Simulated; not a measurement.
**Geometry relaxation, with input and output: SnH₄O**

The run: geometry relaxation of SnH₄O. Method and program: RKS PBE0-D4/def2-TZVP.

Figures and captions count atoms from 1; the log counts them from 0 in places.

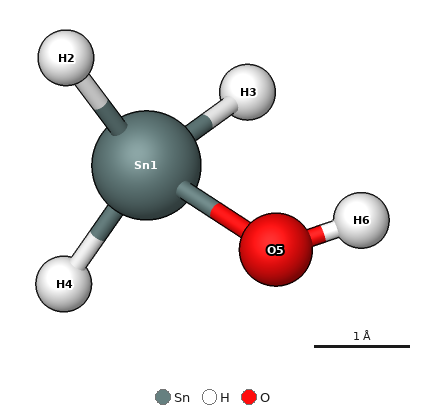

Fig. 1: The input geometry (ball-and-stick view, seen at a tilt; atoms are numbered from 1 in the order of the input). Sticks mark near contacts. Bond lengths as drawn: H–O 0.96 Å, H–Sn 1.69 to 1.71 Å and O–Sn 2.02 Å.

**Results in brief**

- outcome: converged
- total energy: −7942.2327 eV
- mean-field energy: −7942.1694 eV
- dispersion energy: −0.0633 eV
- SCF solution under orbital rotations: stable
- largest force (length of the vector) at the end: 0.001 eV/Å
- dipole moment: 1.72 D
- hardware: 8 threads of Arm Neoverse V1, 23 GiB of memory available, shared host
- wall time: 7.5 s (CPU time 44 s)
- peak memory: 0.48 GiB

**Input file**
```yaml
crystal:
  periodic: [false, false, false]
  atoms:
    - {symbol: Sn, position_ang: [-0.318754, 0.587775, -1.243634]}
    - {symbol: H, position_ang: [-1.824199, 1.047733, -0.622695]}
    - {symbol: H, position_ang: [0.411016, 1.869357, -2.117987]}
    - {symbol: H, position_ang: [-0.206564, -0.882235, -2.068721]}
    - {symbol: O, position_ang: [0.976407, 0.471982, 0.304479]}
    - {symbol: H, position_ang: [1.582091, 1.211790, 0.370269]}
basis:
  gaussian: {orbitals: def2-TZVP}
hamiltonian: {xc: pbe0, dispersion: d4}
relax: {f_tol: 0.005, max_steps: 200}
```

Run as:
```bash
dft run in.yaml --threads 8 --pin off --events-out ev --progress --plain --max-ram 19148MiB
```

**Log**
```
Functional definition: PBE0
  name "PBE0"
  cite "Adamo & Barone, J. Chem. Phys. 110, 6158 (1999) doi:10.1063/1.478522"
  cite "Perdew, Burke & Ernzerhof, Phys. Rev. Lett. 77, 3865 (1996) doi:10.1103/PhysRevLett.77.3865"
  parent pbe
  parameter a = 0.25
  parameter kappa = 0.804
  parameter beta = 0.06672455060314922
  exchange = (1 - a)*pbe_x(kappa = kappa, mu = beta*pi^2/3) + a*exact_x
  correlation = pbe_c(beta = beta)
788 factors; their error is unknown
mean field evaluation 1: about -7936.5160 eV, gradient 5.7e1 eV
mean field evaluation 2: about -7912.1520 eV, gradient 1.2e2 eV
mean field evaluation 4: about -7941.9896 eV, gradient 2.6e0 eV
mean field evaluation 8: about -7942.0007 eV, gradient 2.8e-2 eV
mean field evaluation 16: about -7942.0799 eV, gradient 7.9e-6 eV
mean field -7942.07992356 eV, -291.8660538558 hartree, gradient 8.0e-6 eV, S^2 0.000000; 0 other end points of the search recorded, 0 dependent functions left out
the calculation of the forces begins
reference -7942.07995741 eV, -291.8660550997 hartree; 17, 17 occupied and 88, 88 virtual orbitals, 788 factors
relax step   1: F+E_penalty+E_count = -7942.14309435 eV  Δ(F+E_penalty+E_count) = +0.000e0 eV  max|allowed force component| = 1.255e0 eV/Å  Δτ_max = 0.0000 Å  (26 SCF iters, accepted)
these checks for a lower state are left out or cut short: starts, cluster_reference, orbital_swaps, neighbouring_geometries, increment
788 factors; their error is unknown
mean field -7942.13365527 eV, -291.8680284597 hartree, gradient 2.2e-5 eV, S^2 0.000000; 0 other end points of the search recorded, 0 dependent functions left out
[... from here on the field's lines of each further geometry are left out, up to the last ...]
relax step   2: F+E_penalty+E_count = -7942.19669292 eV  Δ(F+E_penalty+E_count) = -5.360e-2 eV  max|allowed force component| = 3.349e-1 eV/Å  Δτ_max = 0.1946 Å  (27 SCF iters, accepted)
relax step   3: F+E_penalty+E_count = -7942.22483847 eV  Δ(F+E_penalty+E_count) = -2.815e-2 eV  max|allowed force component| = 1.315e-1 eV/Å  Δτ_max = 0.0792 Å  (29 SCF iters, accepted)
relax step   4: F+E_penalty+E_count = -7942.22590697 eV  Δ(F+E_penalty+E_count) = -1.069e-3 eV  max|allowed force component| = 3.854e-2 eV/Å  Δτ_max = 0.0112 Å  (29 SCF iters, accepted)
relax step   5: F+E_penalty+E_count = -7942.22885231 eV  Δ(F+E_penalty+E_count) = -2.945e-3 eV  max|allowed force component| = 1.644e-2 eV/Å  Δτ_max = 0.1165 Å  (28 SCF iters, accepted)
relax step   6: F+E_penalty+E_count = -7942.22919490 eV  Δ(F+E_penalty+E_count) = -3.426e-4 eV  max|allowed force component| = 6.197e-2 eV/Å  Δτ_max = 0.0175 Å  (29 SCF iters, accepted)
relax step   7: F+E_penalty+E_count = -7942.22970615 eV  Δ(F+E_penalty+E_count) = -5.112e-4 eV  max|allowed force component| = 1.353e-1 eV/Å  Δτ_max = 0.0523 Å  (28 SCF iters, accepted)
relax step   8: F+E_penalty+E_count = -7942.23188743 eV  Δ(F+E_penalty+E_count) = -2.181e-3 eV  max|allowed force component| = 3.234e-2 eV/Å  Δτ_max = 0.0675 Å  (28 SCF iters, accepted)
relax step   9: F+E_penalty+E_count = -7942.23246723 eV  Δ(F+E_penalty+E_count) = -5.798e-4 eV  max|allowed force component| = 5.224e-3 eV/Å  Δτ_max = 0.0452 Å  (28 SCF iters, accepted)
relax step  10: F+E_penalty+E_count = -7942.19691896 eV  Δ(F+E_penalty+E_count) = +3.555e-2 eV  max|allowed force component| = 1.388e0 eV/Å  Δτ_max = 0.1455 Å  (34 SCF iters, rejected (line search))
relax step  11: F+E_penalty+E_count = -7942.23263613 eV  Δ(F+E_penalty+E_count) = -1.689e-4 eV  max|allowed force component| = 2.233e-3 eV/Å  Δτ_max = 0.0250 Å  (29 SCF iters, accepted)
relax step  12: F+E_penalty+E_count = -7942.23244626 eV  Δ(F+E_penalty+E_count) = +1.899e-4 eV  max|allowed force component| = 1.341e-1 eV/Å  Δτ_max = 0.0420 Å  (28 SCF iters, rejected (line search))
relax step  13: F+E_penalty+E_count = -7942.23268857 eV  Δ(F+E_penalty+E_count) = -5.244e-5 eV  max|allowed force component| = 2.213e-2 eV/Å  Δτ_max = 0.0208 Å  (29 SCF iters, accepted)
relax step  14: F+E_penalty+E_count = -7942.23266231 eV  Δ(F+E_penalty+E_count) = +2.627e-5 eV  max|allowed force component| = 3.359e-2 eV/Å  Δτ_max = 0.0091 Å  (30 SCF iters, rejected (line search))
the calculation of the forces begins
reference -7942.16943068 eV, -291.8693431819 hartree; 17, 17 occupied and 88, 88 virtual orbitals, 788 factors
relax step  15: F+E_penalty+E_count = -7942.23270553 eV  Δ(F+E_penalty+E_count) = -1.695e-5 eV  max|allowed force component| = 5.342e-4 eV/Å  Δτ_max = 0.0045 Å  (30 SCF iters, accepted)
788 factors; their error is unknown
mean field evaluation 128: about -7942.1694 eV, gradient 1.8e-2 eV
```

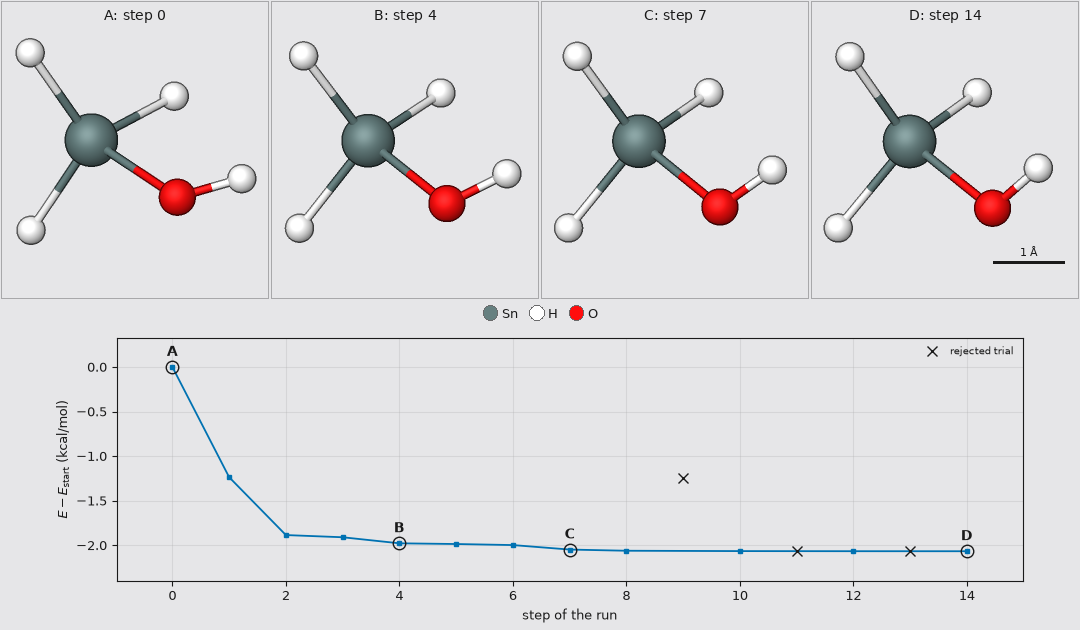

Fig. 2: Frames of the relaxation (ball-and-stick view, seen at a tilt) above the curves, on which the letters mark them (the first geometry is step 0 here and step 1 in the log).

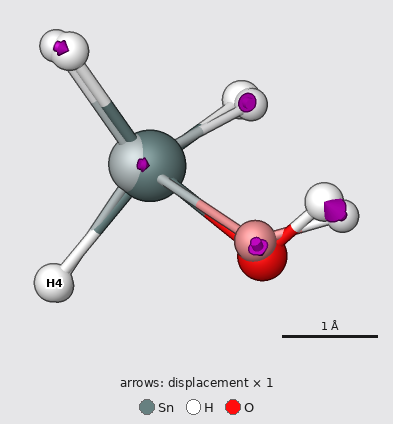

Fig. 3: Start (faint) and end (solid) with the displacements as pink arrows, at true length (ball-and-stick view, seen at a tilt). The two geometries are laid on each other by the best rigid fit. Over 14 geometry steps the energy falls by 2.07 kcal/mol. Largest force component: 1.3 eV/Å at the start, 0.00053 eV/Å at the end. The line search rejected the trial steps at points 9, 11, 13 (counted from 0) and went back. H6 moves most after the best rigid fit: 0.39 Å. Largest moves by element: H 0.39 Å, O 0.25 Å, Sn 0.13 Å. Among the contacts that change: Sn1–O5 2.022 → 1.970 Å, Sn1–H2 1.692 → 1.709 Å, Sn1–H4 1.689 → 1.698 Å, Sn1–H3 1.714 → 1.709 Å. Among the angles that change: H3–Sn1–O5 99.2° → 108.5°, H2–Sn1–H4 118.3° → 112.7°, H4–Sn1–O5 106.4° → 103.1°. (Atoms are counted from 1 in the order of the input.)

```
mean field -7942.16939683 eV, -291.8693419377 hartree, gradient 5.3e-5 eV, S^2 0.000000; 1 other end points of the search recorded, 0 dependent functions left out
the calculation of the forces begins
reference -7942.16943068 eV, -291.8693431819 hartree; 17, 17 occupied and 88, 88 virtual orbitals, 788 factors
Total energy: -7942.23273938 eV, -291.8716697336 hartree
Atom 0 at    -0.207013     0.642814    -1.274556 Å, force     0.000299    -0.000098     0.000534 eV/Å
Atom 1 at    -1.685854     1.077798    -0.536054 Å, force    -0.000103     0.000059    -0.000148 eV/Å
Atom 2 at     0.327385     1.872587    -2.334608 Å, force    -0.000019     0.000064    -0.000190 eV/Å
Atom 3 at    -0.267593    -0.883578    -2.016524 Å, force    -0.000144    -0.000007     0.000035 eV/Å
Atom 4 at     1.147540     0.401072     0.134870 Å, force     0.000289     0.000096    -0.000473 eV/Å
Atom 5 at     1.305532     1.195709     0.648582 Å, force    -0.000322    -0.000114     0.000242 eV/Å
Dipole moment:    -0.199344     0.277768    -0.104777 e Å
```

**Trajectory as extended XYZ (Å, eV, eV/Å), 15 frames, from step=1 to step=15**
```
6
Properties=species:S:1:pos:R:3:forces:R:3 step=1 energy=-7942.14309
Sn   -0.3188    0.5878   -1.2436    1.2551   0.5579   0.7025
H    -1.8242    1.0477   -0.6227   -0.1559  -0.1193   0.0322
H     0.4110    1.8694   -2.1180   -0.2016  -0.0376  -0.1728
H    -0.2066   -0.8822   -2.0687   -0.1175  -0.1481   0.0260
O     0.9764    0.4720    0.3045   -0.6770  -0.3334  -0.4145
H     1.5821    1.2118    0.3703   -0.1031   0.0805  -0.1734
6
Properties=species:S:1:pos:R:3:forces:R:3 step=2 energy=-7942.19669
Sn   -0.2125    0.6752   -1.2360   -0.2526  -0.2357  -0.0420
H    -1.7836    0.9879   -0.6282    0.0974   0.1015  -0.0111
H     0.3359    1.9328   -2.2859    0.0272  -0.1827   0.2695
H    -0.2349   -0.8569   -1.9943    0.0872   0.0917  -0.0306
O     0.9553    0.4140    0.3419   -0.0856   0.2046  -0.3349
H     1.5597    1.1534    0.4242    0.1264   0.0206   0.1492
6
Properties=species:S:1:pos:R:3:forces:R:3 step=3 energy=-7942.22484
Sn   -0.2466    0.6424   -1.2375    0.0208  -0.0766   0.1180
H    -1.7911    1.0206   -0.6174    0.0108  -0.0105  -0.0159
H     0.3603    1.8998   -2.2181    0.0259   0.0314  -0.0166
H    -0.2165   -0.8672   -2.0249   -0.0144   0.0159   0.0070
O     0.9588    0.4322    0.3153   -0.0551   0.0525  -0.1315
H     1.5550    1.1786    0.4043    0.0120  -0.0125   0.0391
6
Properties=species:S:1:pos:R:3:forces:R:3 step=4 energy=-7942.22591
Sn   -0.2463    0.6399   -1.2369    0.0168  -0.0082   0.0299
H    -1.7908    1.0163   -0.6189   -0.0049   0.0026  -0.0010
H     0.3665    1.9002   -2.2149   -0.0005   0.0023  -0.0071
H    -0.2258   -0.8679   -2.0249   -0.0008  -0.0022   0.0003
O     0.9648    0.4330    0.3059    0.0032   0.0282  -0.0385
H     1.5515    1.1850    0.4113   -0.0138  -0.0227   0.0165
6
Properties=species:S:1:pos:R:3:forces:R:3 step=5 energy=-7942.22885
Sn   -0.2335    0.6369   -1.2472   -0.0117  -0.0054  -0.0132
H    -1.7607    1.0369   -0.5950    0.0095   0.0021   0.0029
H     0.3604    1.8916   -2.2448   -0.0029  -0.0017  -0.0045
H    -0.2475   -0.8749   -2.0253    0.0013   0.0040   0.0052
O     1.0306    0.3995    0.2449    0.0126   0.0164  -0.0053
H     1.4707    1.2164    0.4892   -0.0088  -0.0155   0.0149
6
Properties=species:S:1:pos:R:3:forces:R:3 step=6 energy=-7942.22919
Sn   -0.2326    0.6364   -1.2483   -0.0041   0.0109  -0.0414
H    -1.7573    1.0384   -0.5928    0.0027   0.0071   0.0114
H     0.3610    1.8903   -2.2481   -0.0123  -0.0073  -0.0037
H    -0.2518   -0.8757   -2.0244    0.0035  -0.0011   0.0028
O     1.0415    0.3974    0.2333    0.0479   0.0525   0.0384
H     1.4592    1.2196    0.5020   -0.0377  -0.0620  -0.0076
6
Properties=species:S:1:pos:R:3:forces:R:3 step=7 energy=-7942.22971
Sn   -0.2296    0.6368   -1.2524    0.0321   0.0347  -0.0908
H    -1.7453    1.0443   -0.5844   -0.0196   0.0200   0.0334
H     0.3597    1.8867   -2.2621   -0.0321  -0.0183   0.0002
H    -0.2607   -0.8774   -2.0206    0.0050  -0.0134  -0.0057
O     1.0728    0.3931    0.2014    0.0853   0.1123   0.1161
H     1.4232    1.2229    0.5398   -0.0707  -0.1353  -0.0532
6
Properties=species:S:1:pos:R:3:forces:R:3 step=8 energy=-7942.23189
Sn   -0.2176    0.6404   -1.2639    0.0040  -0.0088   0.0089
H    -1.7180    1.0607   -0.5620    0.0041   0.0045   0.0037
H     0.3403    1.8820   -2.2982    0.0025  -0.0027   0.0028
H    -0.2610   -0.8802   -2.0202    0.0028   0.0017   0.0005
O     1.1007    0.3902    0.1793   -0.0148  -0.0176  -0.0323
H     1.3757    1.2134    0.5868    0.0015   0.0230   0.0164
6
Properties=species:S:1:pos:R:3:forces:R:3 step=9 energy=-7942.23247
Sn   -0.2132    0.6409   -1.2690    0.0015   0.0006   0.0007
H    -1.7031    1.0694   -0.5494    0.0019   0.0007   0.0013
H     0.3347    1.8773   -2.3145   -0.0003  -0.0002  -0.0013
H    -0.2639   -0.8821   -2.0188   -0.0007  -0.0005   0.0001
O     1.1232    0.3939    0.1568    0.0028   0.0007  -0.0016
H     1.3422    1.2069    0.6165   -0.0052  -0.0013   0.0008
6
Properties=species:S:1:pos:R:3:forces:R:3 step=10 energy=-7942.19692 accepted=F
Sn   -0.1927    0.6470   -1.2852   -0.0581  -0.0064  -0.0450
H    -1.6546    1.0896   -0.5148    0.0180   0.0060   0.0019
H     0.3140    1.8662   -2.3723    0.0002  -0.0138   0.0155
H    -0.2811   -0.8861   -2.0098    0.0038  -0.0063  -0.0218
O     1.1969    0.4069    0.0893    0.0824   1.3879   1.1372
H     1.2375    1.1828    0.7145   -0.0463  -1.3674  -1.0877
6
Properties=species:S:1:pos:R:3:forces:R:3 step=11 energy=-7942.23264
Sn   -0.2100    0.6418   -1.2717   -0.0010  -0.0002  -0.0018
H    -1.6944    1.0736   -0.5427    0.0009   0.0005   0.0009
H     0.3312    1.8750   -2.3243   -0.0002  -0.0001  -0.0009
H    -0.2659   -0.8829   -2.0177   -0.0003  -0.0001   0.0000
O     1.1355    0.3970    0.1457    0.0022   0.0003   0.0000
H     1.3236    1.2019    0.6324   -0.0017  -0.0003   0.0019
6
Properties=species:S:1:pos:R:3:forces:R:3 step=12 energy=-7942.23245 accepted=F
Sn   -0.2050    0.6434   -1.2764   -0.0020  -0.0007  -0.0022
H    -1.6803    1.0807   -0.5318    0.0021  -0.0009  -0.0009
H     0.3250    1.8712   -2.3412   -0.0006  -0.0014   0.0013
H    -0.2688   -0.8842   -2.0156   -0.0011   0.0002  -0.0016
O     1.1561    0.4027    0.1270    0.0207   0.1341   0.0896
H     1.2930    1.1926    0.6596   -0.0192  -0.1313  -0.0862
6
Properties=species:S:1:pos:R:3:forces:R:3 step=13 energy=-7942.23269
Sn   -0.2071    0.6420   -1.2741   -0.0016   0.0020   0.0012
H    -1.6864    1.0770   -0.5364   -0.0009  -0.0004  -0.0010
H     0.3283    1.8727   -2.3327    0.0007  -0.0002  -0.0001
H    -0.2681   -0.8834   -2.0181    0.0013  -0.0002   0.0020
O     1.1453    0.4002    0.1375    0.0047   0.0208   0.0101
H     1.3080    1.1980    0.6456   -0.0041  -0.0221  -0.0123
6
Properties=species:S:1:pos:R:3:forces:R:3 step=14 energy=-7942.23266 accepted=F
Sn   -0.2073    0.6445   -1.2748    0.0063  -0.0124  -0.0036
H    -1.6863    1.0779   -0.5356    0.0031   0.0036   0.0010
H     0.3278    1.8727   -2.3364   -0.0043   0.0005   0.0014
H    -0.2670   -0.8834   -2.0137   -0.0035   0.0010  -0.0052
O     1.1506    0.4011    0.1312   -0.0005   0.0336   0.0195
H     1.3022    1.1936    0.6510   -0.0012  -0.0262  -0.0131
6
Properties=species:S:1:pos:R:3:forces:R:3 step=15 energy=-7942.23271
Sn   -0.2070    0.6428   -1.2746    0.0003  -0.0001   0.0005
H    -1.6859    1.0778   -0.5361   -0.0001   0.0001  -0.0001
H     0.3274    1.8726   -2.3346    0.0000   0.0001  -0.0002
H    -0.2676   -0.8836   -2.0165   -0.0001   0.0000   0.0000
O     1.1475    0.4011    0.1349    0.0003   0.0001  -0.0005
H     1.3055    1.1957    0.6486   -0.0003  -0.0001   0.0002
```

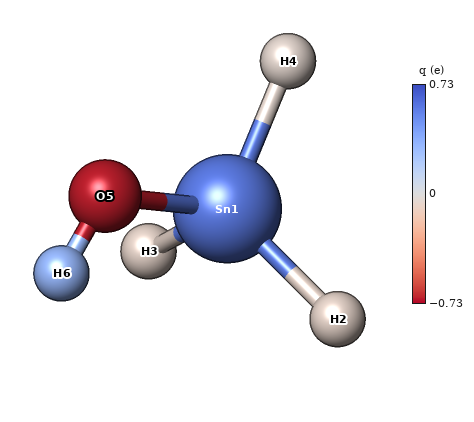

Fig. 4: Mulliken charges, as the colour of each atom (ball-and-stick view, seen at a tilt; atoms are numbered from 1 in the order of the input; Mulliken charges depend strongly on the basis). By element: Sn +0.56, H −0.06 to +0.31 and O −0.69 e.
